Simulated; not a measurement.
**A Fermi-surface study of PaIr$_{3}$ in space group Pm-3m**

Input file:

```yaml
crystal:
  lattice:
    - [4.047, 0.0, 0.0]
    - [0.0, 4.047, 0.0]
    - [0.0, 0.0, 4.047]
  atoms:
    - { symbol: Pa, position: [0.0, 0.0, 0.0] }
    - { symbol: Ir, position: [0.0, 0.5, 0.5] }
    - { symbol: Ir, position: [0.5, 0.0, 0.5] }
    - { symbol: Ir, position: [0.5, 0.5, 0.0] }
basis:
  ecutwfc: 420
kpoints:
  mp_grid: { grid: [10, 10, 10] }
hamiltonian:
  xc: pbesol
  pseudopotentials: { kind: paw_fr }
scf:
  occupations: { method: gaussian, width: 0.05 }
output:
  forces: true
  eigenvalues: true
  eigenstates:
    nscf_kmesh: { grid: [26, 26, 26] }
    top_band: c12
    de_dk: true
    localisation: true
  stress: true
checkpoint:
  write: ck
  compress: false
  write_wavefunctions: false
  write_every: 100000
magnetization:
  noncollinear: true
  spin_orbit: true
```

Command:

```sh
dft run input.yaml --threads 1 --pin off --max-ram 3072MiB --backend cpu --events-out ev --progress --plain --runs-dir out
```

Method: DFT PBEsol, spin-orbit coupling, plane waves, PAW; levels and slopes on a dense k mesh at the converged density. Non-magnetic. With an inversion centre and no moment every band is doubly degenerate; a pair is shown and named once. The levels come from a k mesh of 26×26×26 points. Unrelaxed database geometry.

## 1. The sheets

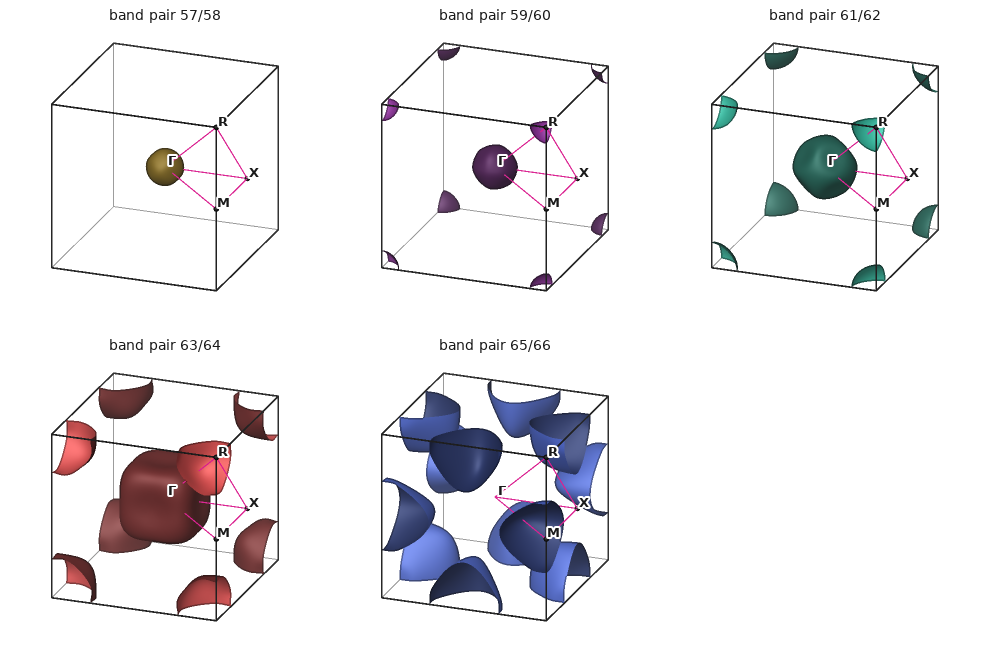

Computed Fermi surface of this crystal. Each panel holds one band. The brighter face of a sheet looks towards empty states.

Summarise the topology of this Fermi surface.

Answer. Five doubly degenerate bands cross the Fermi level; this is a three-dimensional metal.

Band pair 57/58: one hole pocket centred at Γ (0.53 % of the zone).
Band pair 59/60: one hole pocket centred at Γ (0.85 % of the zone) and one hole pocket centred at R (0.40 % of the zone).
Band pair 61/62: one hole pocket centred at Γ (2.4 % of the zone) and one hole pocket centred at R (1.3 % of the zone).
Band pair 63/64: one hole pocket centred at R (7.6 % of the zone) and one hole pocket centred at Γ (7.6 % of the zone).
Band pair 65/66: three electron pockets centred at M (each 6.9 % of the zone).
A pocket cut by a face of the zone is counted once with the part on the opposite face.

How large are the density of states and the plasma frequency?

Answer. The density of states at the Fermi level is 1.7 states/eV per primitive cell. The intraband plasma frequency is 5.2 eV in all directions.

## 2. Speeds

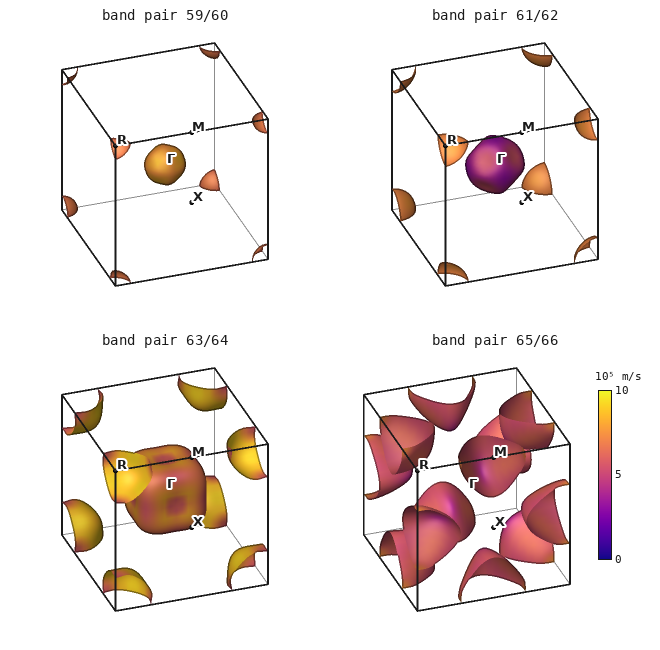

Fermi surface of this crystal (the four sheets of greatest area among five bands), coloured by the Fermi speed.

Give the range and mean of the Fermi speed for each band.

Answer. Band pair 59/60: 6.4 to 8.6 × 10⁵ m/s over most of the sheet, 7.5 × 10⁵ m/s on average over states. Band pair 61/62: 3.6 to 7.6 × 10⁵ m/s over most of the sheet, 5.2 × 10⁵ m/s on average over states. Band pair 63/64: 5.6 to 9.3 × 10⁵ m/s over most of the sheet, 7.6 × 10⁵ m/s on average over states. Band pair 65/66: 4.7 to 7.0 × 10⁵ m/s over most of the sheet, 5.7 × 10⁵ m/s on average over states.

Which of these bands adds most to the density of states at the Fermi level?

Answer. Band pair 65/66, with 0.87 of 1.7 states/eV per cell.

## 3. Cuts and bands

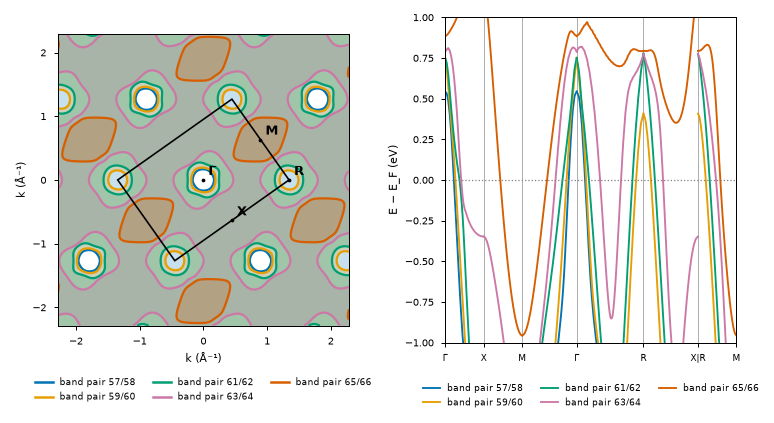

This crystal: cut through the Fermi surface in the plane through Γ, R and M, filled states shaded, and the bands that cross the Fermi level.

For each band, read its level at the labelled points (eV from the Fermi level).

Answer.
| band | Γ | R | M | X |
| --- | --- | --- | --- | --- |
| band pair 57/58 | +0.54 | below | below | below |
| band pair 59/60 | +0.75 | +0.41 | below | below |
| band pair 61/62 | +0.75 | +0.78 | below | below |
| band pair 63/64 | +0.79 | +0.78 | below | −0.35 |
| band pair 65/66 | +0.89 | +0.79 | −0.96 | above |

Negative values are filled states; "above" and "below" lie outside the plotted window.

## 4. Quantum oscillations

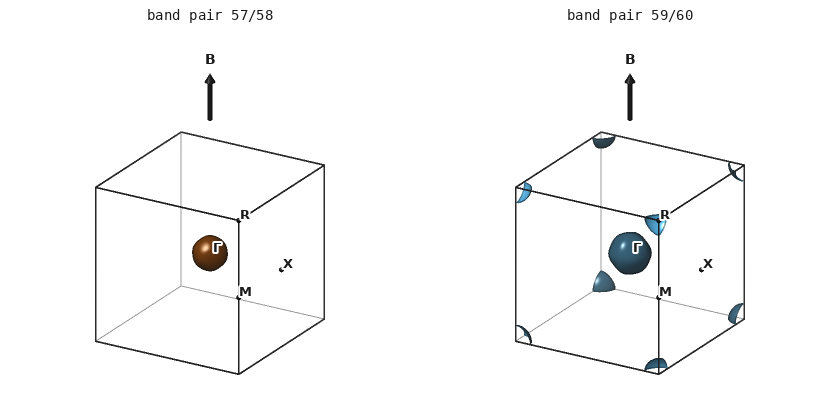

Bands of this crystal with a closed pocket at the Fermi level (other bands may have more); the arrow B points along ⟨100⟩. Each panel holds one band. The brighter face of a sheet looks towards empty states. Conventional cell: a = 4.05 Å, b = 4.05 Å, c = 4.05 Å, α = 90.00°, β = 90.00°, γ = 90.00°.

Estimate the largest cross-section normal to ⟨100⟩, and the quantum-oscillation frequency for a field along ⟨100⟩, of the pocket of band pair 57/58 at Γ and the pocket of band pair 59/60 at Γ.

Answer. The hole pocket of band pair 57/58 at Γ: about 0.086 Å⁻², so F = ħA/2πe ≈ 0.90 kT; it holds 0.011 holes per cell. The hole pocket of band pair 59/60 at Γ: about 0.13 Å⁻², so F = ħA/2πe ≈ 1.3 kT; it holds 0.017 holes per cell.

Necks and pockets thinner than about two mesh steps aren't resolved, so separate pockets may in truth be joined.

Cost: 30 min on 1 thread of Arm Neoverse N1, on a shared host, peak memory 2.3 GiB.
